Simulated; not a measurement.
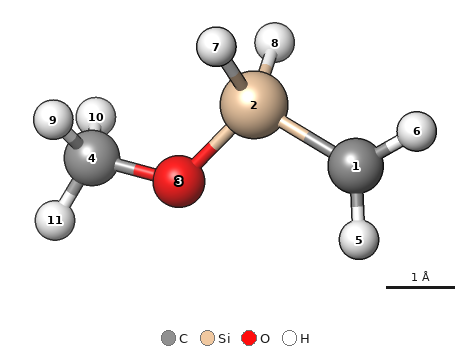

The starting structure (ball-and-stick view, seen at a tilt; atoms are numbered from 1 in the order of the input).

# Run report: C₂H₇OSi, molecular dynamics (part 1 of 2)

System: C₂H₇OSi, multiplicity 2, SMILES [CH2][SiH2]OC.
Method: UKS revPBE-d3bjatm/6-31G*.

The geometry comes from this level: PBE0-D4/def2-TZVP. Figures and captions count atoms from 1; the log counts them from 0 in places.

The input
```yaml
crystal:
  periodic: [false, false, false]
  atoms:
    - {symbol: C, position_ang: [-1.533933, 1.477062, -0.749787]}
    - {symbol: Si, position_ang: [-0.666540, 0.294977, 0.343895]}
    - {symbol: O, position_ang: [0.660312, -0.233726, -0.469939]}
    - {symbol: C, position_ang: [1.565924, -1.156962, 0.083871]}
    - {symbol: H, position_ang: [-1.155282, 1.740320, -1.731968]}
    - {symbol: H, position_ang: [-2.459931, 1.965639, -0.463358]}
    - {symbol: H, position_ang: [-0.258812, 0.937721, 1.630423]}
    - {symbol: H, position_ang: [-1.545687, -0.858255, 0.705997]}
    - {symbol: H, position_ang: [2.022001, -0.772166, 1.003881]}
    - {symbol: H, position_ang: [1.078610, -2.112574, 0.311316]}
    - {symbol: H, position_ang: [2.358838, -1.339135, -0.643631]}
basis:
  gaussian: {orbitals: "6-31G*"}
magnetization: {spin_polarized: true, initial_magnetization: 1}
hamiltonian: {xc: {name: revPBE}, dispersion: d3bjatm}
md: {timestep: 0.5 fs, n_steps: 50, ensemble: nve, temperature: 500, initial_velocities: maxwell_boltzmann, seed: 951}
```

Machine: 4 threads of Intel Xeon @ 2.30GHz, 23 GiB of memory available, shared host.

Run as:
```bash
dft run in.yaml --threads 4 --pin off --events-out ev --progress --plain --max-ram 10444MiB
```

Log
```
Functional definition: revPBE
  name "revPBE"
  cite "Zhang & Yang, Phys. Rev. Lett. 80, 890 (1998) doi:10.1103/PhysRevLett.80.890"
  cite "Perdew, Burke & Ernzerhof, Phys. Rev. Lett. 77, 3865 (1996) doi:10.1103/PhysRevLett.77.3865"
  parameter kappa = 1.245
  parameter beta = 0.06672455060314922
  exchange = pbe_x(kappa = kappa, mu = beta*pi^2/3)
  correlation = pbe_c(beta = beta)
987 factors; their error is unknown
mean field evaluation 1: about -12100.4832 eV, gradient 4.2e1 eV
mean field evaluation 2: about -12081.5178 eV, gradient 7.9e1 eV
mean field evaluation 4: about -12108.0792 eV, gradient 4.1e0 eV
mean field evaluation 8: about -12108.1593 eV, gradient 6.9e-2 eV
mean field evaluation 16: about -12108.0856 eV, gradient 5.6e-5 eV
mean field -12108.08556998 eV, -444.9639375414 hartree, gradient 5.6e-5 eV, S^2 0.753486; 0 other end points of the search recorded, 0 dependent functions left out
the calculation of the forces begins
reference -12108.08560696 eV, -444.9639389006 hartree; 21, 20 occupied and 57, 58 virtual orbitals, 987 factors
md step     0: t =     0.00 fs  T =   500.0 K  F+E_penalty+E_count = -12108.57340362 eV  E_kin = 0.581670 eV  conserved = -12107.99173363 eV  (28 SCF iters)
these checks for a lower state are left out or cut short: starts, cluster_reference, orbital_swaps, neighbouring_geometries, increment
987 factors; their error is unknown
mean field -12108.06172716 eV, -444.9630613342 hartree, gradient 1.2e-5 eV, S^2 0.753474; 0 other end points of the search recorded, 0 dependent functions left out
the calculation of the forces begins
reference -12108.06176411 eV, -444.9630626920 hartree; 21, 20 occupied and 57, 58 virtual orbitals, 987 factors
md step     1: t =     0.50 fs  T =   480.2 K  F+E_penalty+E_count = -12108.54996093 eV  E_kin = 0.558646 eV  conserved = -12107.99131502 eV  (30 SCF iters)
[... from here on the SCF iterations and repeated set-up lines of each step are left out, up to the last step ...]
md step     2: t =     1.00 fs  T =   438.8 K  F+E_penalty+E_count = -12108.50072936 eV  E_kin = 0.510470 eV  conserved = -12107.99025948 eV  (30 SCF iters)
md step     3: t =     1.50 fs  T =   389.7 K  F+E_penalty+E_count = -12108.44230509 eV  E_kin = 0.453307 eV  conserved = -12107.98899759 eV  (30 SCF iters)
md step     4: t =     2.00 fs  T =   349.1 K  F+E_penalty+E_count = -12108.39421100 eV  E_kin = 0.406092 eV  conserved = -12107.98811935 eV  (30 SCF iters)
md step     5: t =     2.50 fs  T =   328.4 K  F+E_penalty+E_count = -12108.37000669 eV  E_kin = 0.381987 eV  conserved = -12107.98801965 eV  (30 SCF iters)
md step     6: t =     3.00 fs  T =   329.0 K  F+E_penalty+E_count = -12108.37137485 eV  E_kin = 0.382740 eV  conserved = -12107.98863529 eV  (31 SCF iters)
md step     7: t =     3.50 fs  T =   343.3 K  F+E_penalty+E_count = -12108.38894814 eV  E_kin = 0.399416 eV  conserved = -12107.98953237 eV  (31 SCF iters)
md step     8: t =     4.00 fs  T =   359.7 K  F+E_penalty+E_count = -12108.40868196 eV  E_kin = 0.418437 eV  conserved = -12107.99024452 eV  (31 SCF iters)
md step     9: t =     4.50 fs  T =   368.2 K  F+E_penalty+E_count = -12108.41893483 eV  E_kin = 0.428396 eV  conserved = -12107.99053886 eV  (31 SCF iters)
md step    10: t =     5.00 fs  T =   364.4 K  F+E_penalty+E_count = -12108.41430240 eV  E_kin = 0.423868 eV  conserved = -12107.99043453 eV  (31 SCF iters)
md step    11: t =     5.50 fs  T =   348.7 K  F+E_penalty+E_count = -12108.39567447 eV  E_kin = 0.405601 eV  conserved = -12107.99007356 eV  (31 SCF iters)
md step    12: t =     6.00 fs  T =   325.5 K  F+E_penalty+E_count = -12108.36827921 eV  E_kin = 0.378686 eV  conserved = -12107.98959285 eV  (31 SCF iters)
md step    13: t =     6.50 fs  T =   301.3 K  F+E_penalty+E_count = -12108.33957751 eV  E_kin = 0.350497 eV  conserved = -12107.98908036 eV  (31 SCF iters)
md step    14: t =     7.00 fs  T =   282.9 K  F+E_penalty+E_count = -12108.31773430 eV  E_kin = 0.329129 eV  conserved = -12107.98860554 eV  (31 SCF iters)
md step    15: t =     7.50 fs  T =   276.8 K  F+E_penalty+E_count = -12108.31032238 eV  E_kin = 0.322052 eV  conserved = -12107.98826994 eV  (32 SCF iters)
md step    16: t =     8.00 fs  T =   287.4 K  F+E_penalty+E_count = -12108.32260382 eV  E_kin = 0.334389 eV  conserved = -12107.98821445 eV  (32 SCF iters)
md step    17: t =     8.50 fs  T =   315.3 K  F+E_penalty+E_count = -12108.35533651 eV  E_kin = 0.366779 eV  conserved = -12107.98855778 eV  (32 SCF iters)
md step    18: t =     9.00 fs  T =   355.7 K  F+E_penalty+E_count = -12108.40306417 eV  E_kin = 0.413769 eV  conserved = -12107.98929541 eV  (31 SCF iters)
md step    19: t =     9.50 fs  T =   398.9 K  F+E_penalty+E_count = -12108.45433522 eV  E_kin = 0.464089 eV  conserved = -12107.99024635 eV  (31 SCF iters)
md step    20: t =    10.00 fs  T =   432.8 K  F+E_penalty+E_count = -12108.49458299 eV  E_kin = 0.503485 eV  conserved = -12107.99109769 eV  (31 SCF iters)
md step    21: t =    10.50 fs  T =   446.5 K  F+E_penalty+E_count = -12108.51099109 eV  E_kin = 0.519476 eV  conserved = -12107.99151481 eV  (31 SCF iters)
md step    22: t =    11.00 fs  T =   435.3 K  F+E_penalty+E_count = -12108.49762159 eV  E_kin = 0.506346 eV  conserved = -12107.99127590 eV  (31 SCF iters)
md step    23: t =    11.50 fs  T =   402.5 K  F+E_penalty+E_count = -12108.45869504 eV  E_kin = 0.468294 eV  conserved = -12107.99040100 eV  (31 SCF iters)
md step    24: t =    12.00 fs  T =   360.0 K  F+E_penalty+E_count = -12108.40805087 eV  E_kin = 0.418826 eV  conserved = -12107.98922454 eV  (31 SCF iters)
md step    25: t =    12.50 fs  T =   322.9 K  F+E_penalty+E_count = -12108.36389918 eV  E_kin = 0.375614 eV  conserved = -12107.98828557 eV  (31 SCF iters)
md step    26: t =    13.00 fs  T =   303.1 K  F+E_penalty+E_count = -12108.34065739 eV  E_kin = 0.352634 eV  conserved = -12107.98802384 eV  (32 SCF iters)
md step    27: t =    13.50 fs  T =   304.2 K  F+E_penalty+E_count = -12108.34237971 eV  E_kin = 0.353886 eV  conserved = -12107.98849360 eV  (32 SCF iters)
md step    28: t =    14.00 fs  T =   320.2 K  F+E_penalty+E_count = -12108.36187936 eV  E_kin = 0.372515 eV  conserved = -12107.98936448 eV  (31 SCF iters)
md step    29: t =    14.50 fs  T =   339.9 K  F+E_penalty+E_count = -12108.38556866 eV  E_kin = 0.395380 eV  conserved = -12107.99018843 eV  (31 SCF iters)
md step    30: t =    15.00 fs  T =   352.1 K  F+E_penalty+E_count = -12108.40022804 eV  E_kin = 0.409563 eV  conserved = -12107.99066462 eV  (31 SCF iters)
md step    31: t =    15.50 fs  T =   349.9 K  F+E_penalty+E_count = -12108.39778016 eV  E_kin = 0.407060 eV  conserved = -12107.99071994 eV  (31 SCF iters)
md step    32: t =    16.00 fs  T =   332.0 K  F+E_penalty+E_count = -12108.37670729 eV  E_kin = 0.386273 eV  conserved = -12107.99043422 eV  (31 SCF iters)
md step    33: t =    16.50 fs  T =   301.8 K  F+E_penalty+E_count = -12108.34104973 eV  E_kin = 0.351117 eV  conserved = -12107.98993312 eV  (31 SCF iters)
md step    34: t =    17.00 fs  T =   265.8 K  F+E_penalty+E_count = -12108.29852164 eV  E_kin = 0.309191 eV  conserved = -12107.98933049 eV  (31 SCF iters)
md step    35: t =    17.50 fs  T =   232.0 K  F+E_penalty+E_count = -12108.25864012 eV  E_kin = 0.269908 eV  conserved = -12107.98873241 eV  (31 SCF iters)
md step    36: t =    18.00 fs  T =   208.6 K  F+E_penalty+E_count = -12108.23089692 eV  E_kin = 0.242632 eV  conserved = -12107.98826472 eV  (32 SCF iters)
md step    37: t =    18.50 fs  T =   201.6 K  F+E_penalty+E_count = -12108.22265242 eV  E_kin = 0.234578 eV  conserved = -12107.98807481 eV  (33 SCF iters)
md step    38: t =    19.00 fs  T =   213.6 K  F+E_penalty+E_count = -12108.23680829 eV  E_kin = 0.248528 eV  conserved = -12107.98828067 eV  (30 SCF iters)
md step    39: t =    19.50 fs  T =   241.7 K  F+E_penalty+E_count = -12108.27006145 eV  E_kin = 0.281171 eV  conserved = -12107.98889006 eV  (33 SCF iters)
md step    40: t =    20.00 fs  T =   277.8 K  F+E_penalty+E_count = -12108.31290426 eV  E_kin = 0.323148 eV  conserved = -12107.98975619 eV  (31 SCF iters)
md step    41: t =    20.50 fs  T =   310.6 K  F+E_penalty+E_count = -12108.35199497 eV  E_kin = 0.361388 eV  conserved = -12107.99060663 eV  (32 SCF iters)
md step    42: t =    21.00 fs  T =   329.5 K  F+E_penalty+E_count = -12108.37443756 eV  E_kin = 0.383308 eV  conserved = -12107.99112944 eV  (31 SCF iters)
md step    43: t =    21.50 fs  T =   328.0 K  F+E_penalty+E_count = -12108.37260668 eV  E_kin = 0.381517 eV  conserved = -12107.99108932 eV  (31 SCF iters)
md step    44: t =    22.00 fs  T =   307.1 K  F+E_penalty+E_count = -12108.34766989 eV  E_kin = 0.357216 eV  conserved = -12107.99045424 eV  (31 SCF iters)
md step    45: t =    22.50 fs  T =   275.4 K  F+E_penalty+E_count = -12108.30987426 eV  E_kin = 0.320397 eV  conserved = -12107.98947774 eV  (31 SCF iters)
md step    46: t =    23.00 fs  T =   245.7 K  F+E_penalty+E_count = -12108.27451142 eV  E_kin = 0.285889 eV  conserved = -12107.98862283 eV  (32 SCF iters)
md step    47: t =    23.50 fs  T =   229.1 K  F+E_penalty+E_count = -12108.25486810 eV  E_kin = 0.266570 eV  conserved = -12107.98829833 eV  (32 SCF iters)
md step    48: t =    24.00 fs  T =   229.9 K  F+E_penalty+E_count = -12108.25606054 eV  E_kin = 0.267458 eV  conserved = -12107.98860257 eV  (32 SCF iters)
md step    49: t =    24.50 fs  T =   244.3 K  F+E_penalty+E_count = -12108.27347293 eV  E_kin = 0.284170 eV  conserved = -12107.98930321 eV  (32 SCF iters)
these checks for a lower state are left out or cut short: starts, cluster_reference, orbital_swaps, neighbouring_geometries, increment
987 factors; their error is unknown
mean field -12107.80671442 eV, -444.9536897889 hartree, gradient 2.0e-5 eV, S^2 0.753797; 0 other end points of the search recorded, 0 dependent functions left out
the calculation of the forces begins
reference -12107.80675140 eV, -444.9536911478 hartree; 21, 20 occupied and 57, 58 virtual orbitals, 987 factors
987 factors; their error is unknown
mean field evaluation 416: about -12107.8822 eV, gradient 9.1e-2 eV
mean field -12107.80671442 eV, -444.9536897889 hartree, gradient 2.0e-5 eV, S^2 0.753797; 1 other end points of the search recorded, 0 dependent functions left out
the calculation of the forces begins
reference -12107.80675140 eV, -444.9536911478 hartree; 21, 20 occupied and 57, 58 virtual orbitals, 987 factors
md step    50: t =    25.00 fs  T =   263.1 K  F+E_penalty+E_count = -12108.29614890 eV  E_kin = 0.306112 eV  conserved = -12107.99003736 eV  (30 SCF iters)
```

Run time: the run behind this (11 atoms in its input) needed 28 s of wall time on 4 threads of Intel Xeon 6985P-C. The machine was shared, and the program was a development build.
